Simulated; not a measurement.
**Al₂H (doublet): correlated methods under varied settings at angle Al2–Al1–H3 = 143.7°**

What do other methods and options give for Al₂H (doublet) at this geometry, and how long do they take?

The runs use an electronic-structure code, Gaussian basis; the settings change from run to run.

24 further runs of the same task are left out: 8 for a known fault of the program, 1 for a mislabelled method, 12 that didn't finish, 3 set aside as unsound or not needed.

### Step 1. The system

The geometry derives from a PBE0/def2-TZVP stationary point (not a proven minimum). One angle is set to the value named; bond lengths are kept.

3 atoms, charge 0, spin multiplicity 2.

Atoms are counted from 1 here; the program's logs count them from 0.

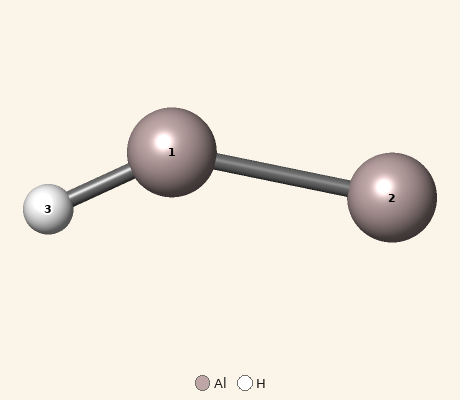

The structure; aluminium light grey, hydrogen white; atoms are numbered from 1 in the order of the file.

### Step 2. MP2 on ROHF/cc-pVDZ

in.yaml

```yaml
crystal:
  periodic: [false, false, false]
  atoms:
    - {symbol: Al, position_ang: [-0.446094, 0.000000, 0.335027]}
    - {symbol: Al, position_ang: [0.387788, 0.000000, -2.208718]}
    - {symbol: H, position_ang: [0.058306, 0.000000, 1.873691]}
basis:
  gaussian: {orbitals: cc-pVDZ}
magnetization: {spin_polarized: false, initial_magnetization: 1}
correlation: {method: mp2, electrons: outside_noble_gas}
scf: {lower_state_search: light}
output: {forces: true}
```

Run with:

```console
$ dft run in.yaml --threads 1 --pin off --events-out ev --progress --plain --max-ram 2502MiB
```

What it wrote:

```text
Functional definition: HF
  name "HF"
  cite "Fock, Z. Phys. 61, 126 (1930) doi:10.1007/BF01340294"
  parent pbe
  exchange = exact_x
  correlation = 0
406 factors; integrals over basis functions are off by at most 9.3e-4 eV
mean field evaluation 1: about -13178.9310 eV, gradient 7.3e0 eV
mean field evaluation 2: about -13178.9325 eV, gradient 7.3e0 eV
mean field evaluation 4: about -13179.5036 eV, gradient 9.5e-1 eV
mean field evaluation 8: about -13179.5216 eV, gradient 2.1e-2 eV
mean field evaluation 16: about -13179.5280 eV, gradient 1.4e-1 eV
mean field evaluation 32: about -13179.5216 eV, gradient 1.3e-2 eV
mean field evaluation 64: about -13179.5968 eV, gradient 7.5e-2 eV
mean field -13179.59744531 eV, -484.3412726630 hartree, gradient 6.4e-8 eV, S^2 0.750000; 8 other end points of the search recorded, 0 dependent functions left out
mean field evaluation 96: about -13179.8273 eV, gradient 3.6e-1 eV
mean field evaluation 128: about -13179.6949 eV, gradient 1.2e0 eV
mean field evaluation 160: about -13179.8526 eV, gradient 2.4e-4 eV
mean field evaluation 192: about -13179.8468 eV, gradient 2.7e-1 eV
10 core orbitals not correlated: weight in the atoms' cores, before any rotation towards them, 1.000 or more for the frozen orbitals, at most 0.000 for the correlated occupied ones
reference -13179.59744531 eV, -484.3412726630 hartree; 4, 3 occupied and 27, 28 virtual orbitals, 406 factors
second order -2.60270776 eV of doubles, -0.05201600 eV of singles
the calculation of the forces begins
Total energy: -13182.25216906 eV, -484.4388319617 hartree
Atom 0 at    -0.446094     0.000000     0.335027 Å, force     0.106070     0.000000     0.163262 eV/Å
Atom 1 at     0.387788     0.000000    -2.208718 Å, force    -0.003243     0.000000    -0.205225 eV/Å
Atom 2 at     0.058306     0.000000     1.873691 Å, force    -0.102828    -0.000000     0.041963 eV/Å
Dipole moment:    -0.031027    -0.000000     0.065310 e Å
```

Run time: 4.5 s. Hardware: 1 thread of Intel Xeon Platinum 8259CL at 2.50GHz, shared host.

### Step 3. CCSD(T) on UHF/cc-pVDZ

in.yaml

```yaml
crystal:
  periodic: [false, false, false]
  atoms:
    - {symbol: Al, position_ang: [-0.446094, 0.000000, 0.335027]}
    - {symbol: Al, position_ang: [0.387788, 0.000000, -2.208718]}
    - {symbol: H, position_ang: [0.058306, 0.000000, 1.873691]}
basis:
  gaussian: {orbitals: cc-pVDZ}
magnetization: {spin_polarized: true, initial_magnetization: 1}
correlation: {method: ccsd_t, electrons: outside_noble_gas}
output: {forces: true}
```

Launched as before.

What it wrote:

```text
Functional definition: HF
  name "HF"
  cite "Fock, Z. Phys. 61, 126 (1930) doi:10.1007/BF01340294"
  parent pbe
  exchange = exact_x
  correlation = 0
406 factors; integrals over basis functions are off by at most 9.3e-4 eV
mean field evaluation 1: about -13178.9325 eV, gradient 5.6e0 eV
mean field evaluation 2: about -13178.9341 eV, gradient 5.6e0 eV
mean field evaluation 4: about -13179.5661 eV, gradient 6.9e-1 eV
mean field evaluation 8: about -13179.5845 eV, gradient 1.6e-1 eV
mean field evaluation 16: about -13179.7063 eV, gradient 8.1e-4 eV
mean field evaluation 32: about -13179.8526 eV, gradient 2.7e-6 eV
mean field evaluation 64: about -13179.8527 eV, gradient 4.4e-2 eV
mean field evaluation 96: about -13179.8482 eV, gradient 2.7e-4 eV
mean field evaluation 128: about -13179.5154 eV, gradient 8.6e-1 eV
mean field evaluation 160: about -13179.8305 eV, gradient 6.9e-1 eV
mean field evaluation 192: about -13179.8480 eV, gradient 7.8e-2 eV
mean field evaluation 224: about -13179.5251 eV, gradient 8.3e-1 eV
mean field evaluation 256: about -13179.6536 eV, gradient 4.7e-2 eV
mean field evaluation 288: about -13179.6522 eV, gradient 2.2e-2 eV
mean field evaluation 320: about -13178.4142 eV, gradient 4.3e-1 eV
mean field evaluation 352: about -13178.5133 eV, gradient 9.3e-1 eV
mean field evaluation 384: about -13178.3757 eV, gradient 2.6e0 eV
mean field evaluation 416: about -13178.5087 eV, gradient 5.7e-1 eV
mean field evaluation 448: about -13178.7503 eV, gradient 3.0e-4 eV
mean field evaluation 480: about -13178.2509 eV, gradient 2.1e-1 eV
mean field evaluation 512: about -13178.3597 eV, gradient 7.8e-2 eV
mean field evaluation 544: about -13177.5731 eV, gradient 5.1e0 eV
mean field evaluation 576: about -13178.7632 eV, gradient 3.7e0 eV
mean field evaluation 608: about -13177.1824 eV, gradient 2.9e-4 eV
mean field evaluation 640: about -13177.0168 eV, gradient 8.5e-1 eV
mean field evaluation 672: about -13176.8083 eV, gradient 5.0e0 eV
mean field evaluation 704: about -13178.7503 eV, gradient 1.0e-3 eV
mean field evaluation 736: about -13178.1685 eV, gradient 1.1e0 eV
mean field evaluation 768: about -13178.2275 eV, gradient 9.8e-1 eV
mean field evaluation 800: about -13178.2462 eV, gradient 2.8e-1 eV
mean field evaluation 832: about -13177.7148 eV, gradient 5.5e-1 eV
mean field evaluation 864: about -13177.3941 eV, gradient 1.4e-2 eV
mean field evaluation 896: about -13177.2102 eV, gradient 6.5e0 eV
mean field evaluation 928: about -13179.6172 eV, gradient 1.4e0 eV
mean field evaluation 960: about -13177.6761 eV, gradient 8.3e-4 eV
mean field -13179.85263326 eV, -484.3506506473 hartree, gradient 3.1e-6 eV, S^2 1.119091; 28 other end points of the search recorded, 0 dependent functions left out
determinant -13179.85263326 eV, -484.3506506473 hartree, with singles and doubles -13183.17336518 eV, -484.4726852944 hartree
determinant -13179.84815986 eV, -484.3504862530 hartree, with singles and doubles -13183.19338777 eV, -484.4734211111 hartree
determinant -13179.70625156 eV, -484.3452712189 hartree, with singles and doubles -13183.09339814 eV, -484.4697465599 hartree
determinant -13179.65370346 eV, -484.3433401119 hartree, with singles and doubles -13183.09666103 eV, -484.4698664689 hartree
determinant -13179.65216662 eV, -484.3432836342 hartree, with singles and doubles -13183.10758837 eV, -484.4702680414 hartree
determinant -13179.58317830 eV, -484.3407483601 hartree, with singles and doubles -13183.14994581 eV, -484.4718246485 hartree
determinant -13178.75033112 eV, -484.3101417907 hartree, with singles and doubles -13181.84025243 eV, -484.4236943047 hartree
determinant -13178.60901360 eV, -484.3049484677 hartree, with singles and doubles -13181.66692766 eV, -484.4173247368 hartree
determinant -13178.41435812 eV, -484.2977950109 hartree, with singles and doubles -13181.57929311 eV, -484.4141042265 hartree
determinant -13178.36618442 eV, -484.2960246601 hartree, with singles and doubles -13181.36204493 eV, -484.4061205031 hartree
determinant -13178.25184354 eV, -484.2918227103 hartree, with singles and doubles -13181.59618636 eV, -484.4147250420 hartree
determinant -13177.67609331 eV, -484.2706642795 hartree, with singles and doubles -13181.31660692 eV, -484.4044506870 hartree
determinant -13177.39407953 eV, -484.2603004642 hartree, with singles and doubles -13180.53354167 eV, -484.3756735699 hartree
determinant -13177.18242619 eV, -484.2525223474 hartree, with singles and doubles -13181.04335435 eV, -484.3944088402 hartree
determinant -13176.87502082 eV, -484.2412254084 hartree, with singles and doubles -13180.39547667 eV, -484.3705997748 hartree
determinant -13179.85263326 eV, -484.3506506473 hartree, with singles and doubles -13183.19152153 eV, -484.4733525280 hartree
determinant -13179.84815986 eV, -484.3504862530 hartree, with singles and doubles -13183.19667653 eV, -484.4735419709 hartree
determinant -13179.70625156 eV, -484.3452712189 hartree, with singles and doubles -13183.12094980 eV, -484.4707590649 hartree
determinant -13179.65370346 eV, -484.3433401119 hartree, with singles and doubles -13183.12632839 eV, -484.4709567242 hartree
determinant -13179.65216662 eV, -484.3432836342 hartree, with singles and doubles -13183.15212983 eV, -484.4719049097 hartree
determinant -13179.58317830 eV, -484.3407483601 hartree, with singles and doubles -13183.15114490 eV, -484.4718687144 hartree
10 core orbitals not correlated: weight in the atoms' cores, before any rotation towards them, 1.000 or more for the frozen orbitals, at most 0.000 for the correlated occupied ones
reference -13179.84815986 eV, -484.3504862530 hartree; 4, 3 occupied and 27, 28 virtual orbitals, 406 factors
second order -2.29541957 eV of doubles, -0.00000000 eV of singles
cycle   1  -3.34851386 eV  change    2.8e-6 eV  update   2.4e-6
cycle   2  -3.34851108 eV  change    2.8e-6 eV  update   1.7e-6
cycle   3  -3.34851051 eV  change    5.7e-7 eV  update   8.0e-7
perturbative correction -0.11850608 eV, -0.0043550180 hartree
the calculation of the forces begins
Total energy: -13183.31517645 eV, -484.4778967626 hartree
Atom 0 at    -0.446094     0.000000     0.335027 Å, force    -0.051823    -0.000000     0.184225 eV/Å
Atom 1 at     0.387788     0.000000    -2.208718 Å, force     0.060949    -0.000000    -0.231144 eV/Å
Atom 2 at     0.058306     0.000000     1.873691 Å, force    -0.009126    -0.000000     0.046919 eV/Å
Dipole moment:     0.017675    -0.000000    -0.033730 e Å
```

Wall time 23 s (1 thread of Intel Xeon Platinum 8259CL at 2.50GHz, shared host).

From the report: ⟨S²⟩ of the determinant 1.032 (pure doublet: 0.75); correlation -3.4670 eV; T1 0.068; largest double amplitude 0.09.

(Continued in part 2 of 2.)
